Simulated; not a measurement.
# NiPt: a trial structure relaxed, part 2 of 3

Where does NiPt go from the start given, structure listed in a database for this formula (R-3m, No. 166)?

DFT r2SCAN, scalar-relativistic, plane waves, PAW. Earlier steps stand in the parts before.

## 3. Relaxing cell and atoms

input.yaml

```yaml
crystal:
  lattice:
    - [1.3535998424, 0.7815012334, 4.2296453483]
    - [-1.3535998424, 0.7815012334, 4.2296453483]
    - [0.0, -1.5630024668, 4.2296453483]
  atoms:
    - { symbol: Ni, position: [0.0, 0.0, 0.0], spin: 1.11 }
    - { symbol: Pt, position: [0.5, 0.5, 0.5], spin: 0.19 }
basis:
  ecutwfc: 500
kpoints:
  mp_grid: { grid: [24, 24, 24] }
hamiltonian:
  xc: r2scan
scf:
  occupations: { method: gaussian, width: 0.1 }
output:
  forces: true
  stress: true
  eigenvalues: true
  populations: true
  write_density: true
  write_potential: true
  elf: true
  volumetric_format: npy
magnetization:
  spin_polarized: true
relax:
  adjacent_minimum: "off"
  f_tol: 0.01
  max_steps: 80
  cell: { stress_tol: 0.05 }
```

Run with:

```
$ dft run input.yaml --threads 4 --pin off --max-ram 8192MiB --backend cpu --events-out ev --progress --plain --runs-dir out
```

The log of the run:

```text
Warning: RAYON_NUM_THREADS=4 ignored (pool sized by the plan → 4); use --threads N
basis.fft_grid_basis auto: the FFT boxes are laid along the combinations [[1, -1, 0], [0, 1, 0], [0, -1, 1]] of the cell's own vectors, 2.707, 4.509 and 2.707 Å long. The dense box has 20×36×20 points. Along the cell's own vectors, as sized, it would have 36×36×36, 3.24 times as many. Of the 12 symmetry operations that the crystal satisfies within crystal.symmetry.tolerance (time reversal apart; of a slab, those that keep its plane) the dense box along the cell's own vectors carries 12, and the one as laid loses 8 of those. basis.fft_grid_basis: typed keeps the cell's own vectors: state it where this run's energies or levels are differenced outside the engine with another run's, or held beside a run that keeps those vectors. Those combinations have planes normal to reciprocal vector 3, as the cell's own vectors have. Each planar average written beside output.write_density, output.write_potential has a row for each plane of the box: 20. The volumetric files lie along those combinations, not along the cell's own vectors: a cube or XSF file states them, and fields.json those of NumPy files.
Engine: dft, aarch64-unknown-linux-gnu
Pseudopotentials: kind: paw
Pseudopotential: Ni, paw, valence charge 18, recommended cutoff 500 eV (meta_gga), Ni.paw
Pseudopotential: Pt, paw, valence charge 18, recommended cutoff 500 eV (meta_gga), Pt.paw
Functional definition: r2SCAN
  parameter k0 = 0.174
  parameter k1 = 0.065
  parameter a1 = 4.9479
  exchange = r2scan_x(k0 = k0, k1 = k1, a1 = a1)
  correlation = r2scan_c
Crystal: 2 atoms, lattice volume = 26.846 Å³
Basis set: ecut = 500 eV, 675 PW (Γ), FFT grids on a1−a2, a2, −a2+a3, exchange–correlation on 80×144×80 points (64 copies of the dense FFT grid, shifted against one another)
Bands: 23, of which v1, the nominal top of the filled ones, is band 18 counted from 1 (17 counted from 0)
Symmetry: 12 space group operations
Space group: R-3m (ITA 166), of the structure as read, at distance tolerance 3.0e-5 Å
Magnetic group: BNS 166.97 (UNI 1327), of the structure as read, at distance tolerance 3.0e-5 Å
k-points: 1313 of 13824
Non-local potential: Ni, projectors of the file, l = 0: 3, l = 1: 2, l = 2: 3, l = 3: 1
Non-local potential: Pt, projectors of the file, l = 0: 3, l = 1: 2, l = 2: 2, l = 3: 1
PAW form: soft (Blöchl's): semilocal exchange-correlation on the pseudo side does not see the compensation charge
PAW frozen core: Ni, regenerated for the run's functional (the file was generated under x = pbe(κ = 0.804, μ = 0.2195149727645171), c = pbe(β = 0.06672455060314922))
PAW frozen core: Pt, regenerated for the run's functional (the file was generated under x = pbe(κ = 0.804, μ = 0.2195149727645171), c = pbe(β = 0.06672455060314922))
PAW one-centre angular grid: Ni, 590 points (default); XC on 160 Gauss nodes
PAW one-centre angular grid: Pt, 590 points (default); XC on 160 Gauss nodes
Initial density: superposition of atomic densities (chi_scale 0.1, normalization cell)
Starting moments: Σ|m| = 1.3 μB on 2 of 2 sites
Initial wavefunctions: pseudopotential atomic-orbital guess
Functional: x = r2scan, c = r2scan; τ floored in thin density (d = 2e-4 eV/Å³)
SCF iter   1: F=—  HF=-18380.851023 eV  |F-HF|=—  |Δ(HF+E_count)|=         —  Δρ=4.27e-2 (↑4.09e-2 ↓4.27e-2)  dr2=2.34e0  dr2_τ=2.22e-2  dr2_m=3.00e-2  M=1.156 μB ∫|m|=1.247 μB  β_m=1.00  ethr=3.10e-3  ⟨swp⟩=5.2  Hψ=230941  notcnv=0
Mixer restart at iter 1: flushing history
preconditioner: auto → Kerker (q_TF=auto, 2.865 Å⁻¹)  [metal: Δε(μ)=0.001 eV  Ē_g=10.480 eV  σ=0.100 eV  W_gap=0.00  n_scr=14 (ndim 8)  ℏωp=32.1 eV  f_vac=0.000  D(μ)=3.08/eV (n_scr^D=36)]
spin=Collinear: Kerker preconditioning applied to the charge; magnetization (m = ρ↑ − ρ↓) channel mixes plain (no charge-response kernel on spin).
SCF iter   2: F=—  HF=-18381.464216 eV  |F-HF|=—  |Δ(HF+E_count)|=   6.13e-1  Δρ=3.60e-2 (↑2.99e-2 ↓3.60e-2)  dr2=1.59e0  dr2_τ=5.86e-3  dr2_m=4.75e-3  M=1.102 μB ∫|m|=1.267 μB  β_m=1.00  ethr=3.10e-3  ⟨swp⟩=2.0  Hψ=92243  notcnv=0  defer=1099  κ⁻¹=1.0e0(r=1)
SCF iter   3: F=—  HF=-18382.250339 eV  |F-HF|=—  |Δ(HF+E_count)|=   7.86e-1  Δρ=1.45e-2 (↑1.45e-2 ↓1.45e-2)  dr2=4.01e-1  dr2_τ=1.69e-3  dr2_m=3.42e-3  M=1.050 μB ∫|m|=1.288 μB  β_m=1.00  ethr=3.10e-3  ⟨swp⟩=3.1  Hψ=108931  notcnv=0  defer=1101  κ⁻¹=1.1e-1(r=2)
SCF iter   4: F=—  HF=-18382.198453 eV  |F-HF|=—  |Δ(HF+E_count)|=   5.19e-2  Δρ=1.10e-2 (↑1.01e-2 ↓1.10e-2)  dr2=1.24e-1  dr2_τ=1.01e-3  dr2_m=8.72e-4  M=1.036 μB ∫|m|=1.262 μB  β_m=1.00  ethr=1.11e-3  ⟨swp⟩=2.4  Hψ=97777  notcnv=0  defer=1316  κ⁻¹=1.9e-2(r=3)
SCF iter   5: F=—  HF=-18382.236897 eV  |F-HF|=—  |Δ(HF+E_count)|=         —  Δρ=1.13e-2 (↑5.11e-3 ↓1.13e-2)  dr2=2.00e-2  dr2_τ=3.93e-4  dr2_m=8.35e-3  M=1.076 μB ∫|m|=1.260 μB  β_m=1.00  ethr=3.45e-4  ⟨swp⟩=2.8  Hψ=109760  notcnv=0  defer=1317
Mixer restart at iter 5: flushing history
SCF iter   6: F=—  HF=-18382.263701 eV  |F-HF|=—  |Δ(HF+E_count)|=   2.68e-2  Δρ=9.39e-3 (↑4.13e-3 ↓9.39e-3)  dr2=2.22e-2  dr2_τ=1.85e-4  dr2_m=2.60e-3  M=1.088 μB ∫|m|=1.292 μB  β_m=1.00  ethr=5.55e-5  ⟨swp⟩=2.0  Hψ=105111  notcnv=0  defer=1310  κ⁻¹=1.0e0(r=1)
SCF iter   7: F=—  HF=-18382.275232 eV  |F-HF|=—  |Δ(HF+E_count)|=   1.15e-2  Δρ=7.72e-3 (↑3.92e-3 ↓7.72e-3)  dr2=1.93e-2  dr2_τ=1.25e-4  dr2_m=1.16e-3  M=1.095 μB ∫|m|=1.305 μB  β_m=1.00  ethr=5.55e-5  ⟨swp⟩=1.6  Hψ=63394  notcnv=0  defer=1325  κ⁻¹=7.3e-2(r=2)
SCF iter   8: F=—  HF=-18382.301557 eV  |F-HF|=—  |Δ(HF+E_count)|=   2.63e-2  Δρ=4.25e-3 (↑1.88e-3 ↓4.25e-3)  dr2=7.47e-3  dr2_τ=1.97e-5  dr2_m=8.00e-4  M=1.114 μB ∫|m|=1.331 μB  β_m=1.00  ethr=5.35e-5  ⟨swp⟩=2.2  Hψ=105675  notcnv=0  defer=1411  κ⁻¹=1.1e-2(r=3)
SCF iter   9: F=—  HF=-18382.304760 eV  |F-HF|=—  |Δ(HF+E_count)|=   3.20e-3  Δρ=2.68e-3 (↑1.61e-3 ↓2.68e-3)  dr2=4.07e-3  dr2_τ=8.36e-6  dr2_m=4.26e-4  M=1.122 μB ∫|m|=1.342 μB  β_m=1.00  ethr=2.07e-5  ⟨swp⟩=1.4  Hψ=79450  notcnv=0  defer=1389  κ⁻¹=9.9e-3(r=4)
SCF iter  10: F=—  HF=-18382.306155 eV  |F-HF|=—  |Δ(HF+E_count)|=   1.39e-3  Δρ=1.55e-3 (↑7.11e-4 ↓1.55e-3)  dr2=1.03e-3  dr2_τ=6.63e-6  dr2_m=5.94e-5  M=1.123 μB ∫|m|=1.351 μB  β_m=1.00  ethr=1.13e-5  ⟨swp⟩=2.0  Hψ=100441  notcnv=0  defer=1411  κ⁻¹=5.7e-4(r=5)
SCF iter  11: F=—  HF=-18382.305873 eV  |F-HF|=—  |Δ(HF+E_count)|=   2.81e-4  Δρ=6.10e-4 (↑4.89e-4 ↓6.10e-4)  dr2=5.45e-5  dr2_τ=9.65e-7  dr2_m=4.49e-6  M=1.122 μB ∫|m|=1.350 μB  β_m=1.00  ethr=2.87e-6  ⟨swp⟩=2.0  Hψ=79253  notcnv=0  defer=1388  κ⁻¹=5.3e-4(r=6)
SCF iter  12: F=—  HF=-18382.306129 eV  |F-HF|=—  |Δ(HF+E_count)|=   2.56e-4  Δρ=3.26e-4 (↑2.82e-4 ↓3.26e-4)  dr2=3.27e-5  dr2_τ=3.54e-7  dr2_m=4.95e-7  M=1.124 μB ∫|m|=1.354 μB  β_m=1.00  ethr=1.51e-7  ⟨swp⟩=2.0  Hψ=101138  notcnv=0  defer=1396  κ⁻¹=1.8e-4(r=7)
SCF iter  13: F=—  HF=-18382.306171 eV  |F-HF|=—  |Δ(HF+E_count)|=   4.19e-5  Δρ=1.50e-4 (↑1.24e-4 ↓1.50e-4)  dr2=6.18e-6  dr2_τ=1.09e-7  dr2_m=5.19e-7  M=1.125 μB ∫|m|=1.355 μB  β_m=1.00  ethr=9.08e-8  ⟨swp⟩=2.0  Hψ=108600  notcnv=0  defer=1396  κ⁻¹=5.5e-5(r=8)
SCF iter  14: F=—  HF=-18382.306185 eV  |F-HF|=—  |Δ(HF+E_count)|=   1.41e-5  Δρ=1.58e-4 (↑6.94e-5 ↓1.58e-4)  dr2=6.91e-6  dr2_τ=5.39e-8  dr2_m=7.67e-7  M=1.125 μB ∫|m|=1.355 μB  β_m=1.00  ethr=1.72e-8  ⟨swp⟩=2.0  Hψ=95775  notcnv=0  defer=1396  κ⁻¹=2.9e-5(r=8)
SCF iter  15: F=—  HF=-18382.306192 eV  |F-HF|=—  |Δ(HF+E_count)|=   7.05e-6  Δρ=1.69e-4 (↑6.25e-5 ↓1.69e-4)  dr2=1.11e-5  dr2_τ=4.83e-8  dr2_m=8.18e-7  M=1.126 μB ∫|m|=1.356 μB  β_m=1.00  ethr=1.72e-8  ⟨swp⟩=2.0  Hψ=76939  notcnv=0  defer=1397  κ⁻¹=1.5e-5(r=8)
SCF iter  16: F=—  HF=-18382.306193 eV  |F-HF|=—  |Δ(HF+E_count)|=   5.46e-7  Δρ=4.32e-5 (↑2.24e-5 ↓4.32e-5)  dr2=8.28e-7  dr2_τ=7.66e-9  dr2_m=6.61e-8  M=1.126 μB ∫|m|=1.356 μB  β_m=1.00  ethr=1.72e-8  ⟨swp⟩=2.1  Hψ=82698  notcnv=0  defer=1399  κ⁻¹=4.6e-6(r=8)
SCF iter  17: F=—  HF=-18382.306193 eV  |F-HF|=—  |Δ(HF+E_count)|=   1.40e-7  Δρ=1.70e-5 (↑7.20e-6 ↓1.70e-5)  dr2=7.81e-8  dr2_τ=5.14e-10  dr2_m=1.24e-8  M=1.126 μB ∫|m|=1.356 μB  β_m=1.00  ethr=2.30e-9  ⟨swp⟩=2.1  Hψ=82199  notcnv=0  defer=1399  κ⁻¹=1.3e-6(r=8)
SCF iter  18: F=—  HF=-18382.306193 eV  |F-HF|=—  |Δ(HF+E_count)|=   8.55e-8  Δρ=5.72e-6 (↑4.84e-6 ↓5.72e-6)  dr2=1.06e-8  dr2_τ=3.23e-10  dr2_m=8.50e-10  M=1.126 μB ∫|m|=1.356 μB  β_m=1.00  ethr=2.17e-10  ⟨swp⟩=2.0  Hψ=94818  notcnv=0  defer=1399  κ⁻¹=1.6e-6(r=8)
SCF iter  19: F=—  HF=-18382.306193 eV  |F-HF|=—  |Δ(HF+E_count)|=   2.23e-8  Δρ=8.18e-6 (↑4.01e-6 ↓8.18e-6)  dr2=2.26e-8  dr2_τ=1.27e-10  dr2_m=1.79e-9  M=1.126 μB ∫|m|=1.356 μB  β_m=1.00  ethr=2.95e-11  ⟨swp⟩=2.0  Hψ=106405  notcnv=0  defer=1399  κ⁻¹=2.9e-5(r=8)
SCF iter  20: F=-18382.306193 eV  HF=-18382.306193 eV  |F-HF|=7.20e-9  |Δ(HF+E_count)|=   2.76e-8  Δρ=2.58e-6 (↑2.36e-6 ↓2.58e-6)  dr2=7.11e-10  dr2_τ=1.63e-10  dr2_m=1.21e-9  M=1.126 μB ∫|m|=1.356 μB  ethr=2.95e-11  ⟨swp⟩=8.4  Hψ=401573  notcnv=0
the search or the solves at the SCF's close seem to have found levels that the self-consistency loop had missed (the run counts 1). By its estimate they hold under 1e-12 electrons; where the run keeps them, the occupations were computed again with them
SCF 1 converged in 20 iterations: F = -18382.306193 eV  dr2 = 7.11e-10
relax step   1: F+E_penalty+E_count = -18382.30619272 eV  Δ(F+E_penalty+E_count) = +0.000e0 eV  max|allowed force component| = 1.178e-28 eV/Å  Δτ_max = 0.0000 Å  P = -0.663 GPa  Ω = 26.846 Å³  (20 SCF iters, dr2 threshold 1.00e-7 eV, accepted)
[... 19 lines left out ...]
relax step   2: F+E_penalty+E_count = -18382.30660226 eV  Δ(F+E_penalty+E_count) = -4.095e-4 eV  max|allowed force component| = 8.309e-29 eV/Å  Δτ_max = 0.0000 Å  P = +0.360 GPa  Ω = 26.726 Å³  energy of the carried Pulay correction = +1.075e-4 eV  (12 SCF iters, dr2 threshold 2.00e-7 eV, accepted)
[... 13 lines left out ...]
relax step   3: F+E_penalty+E_count = -18382.30661535 eV  Δ(F+E_penalty+E_count) = -1.310e-5 eV  max|allowed force component| = 6.732e-29 eV/Å  Δτ_max = 0.0000 Å  P = +0.033 GPa  Ω = 26.765 Å³  energy of the carried Pulay correction = +7.332e-5 eV  (9 SCF iters, dr2 threshold 2.00e-7 eV, accepted)
[... 13 lines left out ...]
relax step   4: F+E_penalty+E_count = -18382.30661373 eV  Δ(F+E_penalty+E_count) = +1.621e-6 eV  max|allowed force component| = 6.732e-29 eV/Å  Δτ_max = 0.0000 Å  P = +0.004 GPa  Ω = 26.769 Å³  energy of the carried Pulay correction = +7.025e-5 eV  (9 SCF iters, dr2 threshold 1.53e-8 eV, accepted)
[... 19 lines left out ...]
relax step   5: F+E_penalty+E_count = -18382.30654304 eV  Δ(F+E_penalty+E_count) = +7.069e-5 eV  max|allowed force component| = 2.693e-28 eV/Å  Δτ_max = 0.0000 Å  P = +0.001 GPa  Ω = 26.769 Å³  stress off target by 1.62e-2 GPa  SCF on the basis re-selected at this cell (its energy is not comparable with the rows above)  (15 SCF iters)
basis re-selected at this cell: Δ(F+E_penalty+E_count) = +7.069e-5 eV, ΔP = -0.003 GPa vs the last step (what re-selecting the basis moved, of the pressure what is left beyond the Pulay correction that the steps carried, after the strain that the cell walked since its last selection, with what the two solves' SCF thresholds leave and, on support functions, any second-order correction that the steps lacked; it is no measure of the basis error at this ecutwfc). This SCF's stress stands 1.62e-2 GPa from its target on what of the cell is left free (relax.cell.stress_tol is 5.00e-2 GPa) and its largest allowed force component is 2.69e-28 eV/Å (relax.f_tol is 1.00e-2 eV/Å): within both
SCF converged after 15 iterations
Stability not checked: this state was not tested for a lower state beside it, because the mixer in use, unlike msr1, does not test its closes by its own steps (another_mixer; see scf.mixing.algorithm and scf.lower_state_search)
Magnetization: 1.1234 μB (18.5617 up, 17.4383 down)
Absolute magnetization: 1.3540 μB (∫|ρ↑−ρ↓|, with the PAW one-centre terms)
Spin contamination: 0.0618 ħ² per cell (⟨S²⟩ above its minimum at these occupations)
Per-site moments (μB) at R_I (Å): [(1.0124715706172807, 1.0849191528965003), (0.2050729673957317, 1.0849191528965003)]
Free energy (F): -18382.306543 eV
Harris-Foulkes:  -18382.306543 eV  (|F-HF|=1.82e-11)
Internal energy: -18382.301032 eV  (E = F + TS)
E sigma→0 (E₀):  -18382.303788 eV
Entropy (-TS):   -0.005511 eV (-2.755 meV/atom)
Fermi energy:    20.469323 eV
--- Per-component energies (eV) ---
  E_band       = -467.806208
  E_kinetic    = 918.952256
  E_local      = -5087.437454  (includes V_loc(G=0)·N_el)
  E_nonlocal   = 845.527714
  E_hartree    = 2070.968856
  E_xc         = -328.631587
  E_vxc        = -453.873495  (∫ρ·V_xc dr)
  E_paw        = -11126.868579  (= ΣΔE_a)
  E_vpaw       = -862.974786  (= ΣTr[D̂ρ^β])
  E_aug_tail   = 0.000384  (compensation charges beyond the density's cutoff)
  E_vtau       = 30.061634  (kinetic-family band-sum trace: ∫τ·v_τ [+ j·A + Jᵃ·Aᵃ] dr)
  E_ewald      = -5674.281057
  E_core_change = -0.531563  (= ΣΔE_core)
  E_smearing   = -0.005511  (= −TS)
  E_closure    = 0.000000  (closes the sum)
  Σ components = -18382.306543   (vs F -18382.306543, Δ=0.00e0)
--- Forces (eV/Å), atoms counted from 1 ---
  atom   1  Ni     0.00000000     0.00000000     0.00000000
  atom   2  Pt     0.00000000     0.00000000    -0.00000000
  max |Σ_I F_I| component: 5.39e-28 eV/Å
--- Stress (GPa, compression-positive) ---
       -0.006747       0.000000      -0.000000
        0.000000      -0.006747      -0.000000
       -0.000000      -0.000000       0.016245
  P = ⅓ Tr σ = 0.0009 GPa (0.009 kbar)
--- Band table (eV; the first three rows and the last of 2626) ---
  k-point 0 ↑: bands = ["-87.4566", "-80.3856", "-46.3650", "-46.3295", "-46.3295", "-34.0080", "-33.7820", "-33.7820", "10.2928", "13.6602", "16.2534", "16.2534", "17.0519", "17.0519", "17.6167", "18.5459", "18.5459", "19.6442", "19.6442", "20.3994", "26.7908", "36.4505", "39.5575"]
  k-point 1 ↑: bands = ["-87.4565", "-80.3849", "-46.3648", "-46.3306", "-46.3298", "-34.0069", "-33.7910", "-33.7842", "10.3619", "13.7061", "16.2179", "16.2987", "17.0245", "17.0671", "17.6292", "18.5221", "18.5538", "19.2103", "19.6246", "20.8855", "26.8061", "36.5534", "39.4939"]
  k-point 2 ↑: bands = ["-87.4561", "-80.3831", "-46.3643", "-46.3338", "-46.3306", "-34.0037", "-33.8173", "-33.7905", "10.5664", "13.8404", "16.1171", "16.4294", "16.9407", "17.1147", "17.6656", "18.4110", "18.5783", "18.6508", "19.5670", "21.6438", "26.8593", "36.7992", "38.7834"]
  k-point 1312 ↓: bands = ["-85.6872", "-80.2253", "-44.6734", "-44.5998", "-44.5998", "-33.7412", "-33.6101", "-33.6101", "11.4964", "13.8101", "16.2105", "16.6894", "16.6894", "18.1151", "18.7295", "18.7295", "19.1053", "19.1053", "20.3254", "20.3254", "33.7022", "36.9976", "37.2959"]
--- Relaxed structure (4 steps of the walk, 4 accepted, 1 SCFs on fresh bases) ---
  F+E_penalty+E_count = -18382.30654304 eV   max|allowed force component| = 2.693e-28 eV/Å   (the final SCF, on the basis selected at the relaxed cell)
  cell:  # Å, volume = 26.7685 Å³
    - [1.3507161821981761, 0.7798363513909009, 4.235508983809626]
    - [-1.3507161821981761, 0.7798363513909009, 4.235508983809626]
    - [-6.644610978530003e-34, -1.5596727027818011, 4.235508983809626]
  atoms:
    - { symbol: Ni, position: [-4.1913128818582526e-36, 2.1076331513824556e-36, 1.3647986414622508e-36] }
    - { symbol: Pt, position: [0.5000000000000001, 0.5000000000000001, 0.5000000000000001] }
--- Löwdin populations: 2 sites ---
  site symbol       q [e]    m [muB]
     0     Ni     17.5976     0.9708
     1     Pt     18.0346     0.2278
  spilling = 0.010218 (of n_electrons = 36.000000)
```

Wall time 7.3 min (4 threads of Arm Neoverse V1, shared host); peak memory 1.8 GiB.

Relaxation path:

| step | E - E(step 1) (eV/cell) | largest force component (eV/Å) | pressure (GPa) | volume (Å³) |
| --- | --- | --- | --- | --- |
| 1 | 0.0000 | 0.0000 | -0.66 | 26.85 |
| 2 | -0.0004 | 0.0000 | 0.36 | 26.73 |
| 3 | -0.0004 | 0.0000 | 0.03 | 26.76 |
| 4 | -0.0004 | 0.0000 | 0.00 | 26.77 |
| 5 | -0.0003 | 0.0000 | 0.00 | 26.77 |

Step 1 is the start. Step 5 repeats the geometry before it on a plane-wave basis chosen anew for that cell, so its energy need not be comparable with the rows above.

Lengths and angles in the start's conventional setting:

|  | before | after | change |
| --- | --- | --- | --- |
| a (Å) | 2.707 | 2.701 | -0.2 % |
| b (Å) | 2.707 | 2.701 | -0.2 % |
| c (Å) | 12.689 | 12.707 | +0.1 % |
| volume (Å³/atom) | 13.42 | 13.38 | -0.3 % |
| shortest distance (Å) | 2.630 | 2.630 | 0.0 % |
| space group (0.01 Å) | R-3m | R-3m | same |

The run keeps the 12 symmetry operations of the start, so it could not have lowered the symmetry.

By site:

```csv
atom,moment in the atom's sphere (μB),Löwdin electrons
Ni1,1.01,17.60
Pt2,0.21,18.03
```

The Löwdin counts miss 0.37 of the 36 electrons, which the atomic orbitals do not span, so they are no charges.

Axes a, b and c in the maps are those of this run's conventional cell (a, b, c = 2.701, 2.701, 12.707 Å).

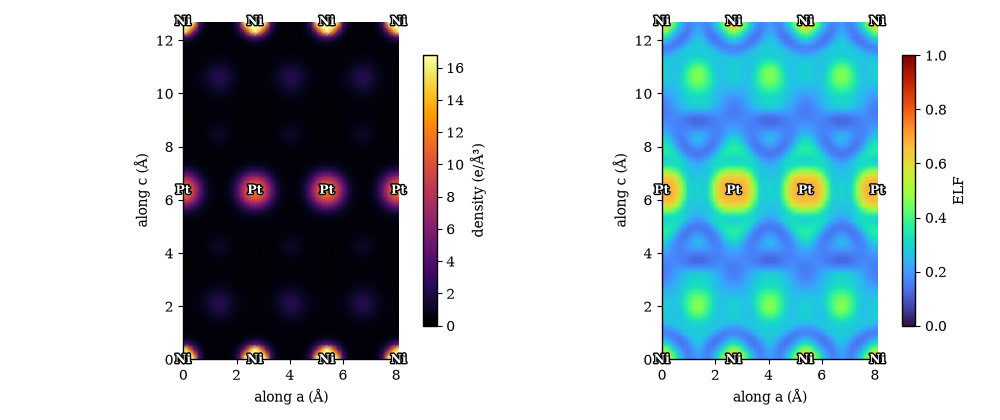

Density (left) and ELF (right) in a lattice plane of the grid's cell (edges 2.70 and 12.71 Å, at 0.000 of the third edge), which holds Ni and Pt. Only atoms in the plane are labelled; the density scale stops at 16.77 e/Å³. Both are smooth fields of the valence electrons: close to the nuclei they are not physical.

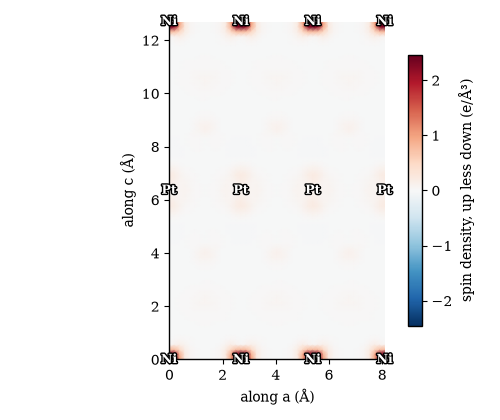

Spin density in a lattice plane of the grid's cell (edges 2.70 and 12.71 Å, at 0.000 of the third edge), which holds Ni and Pt.

[end of part 2 of 3]
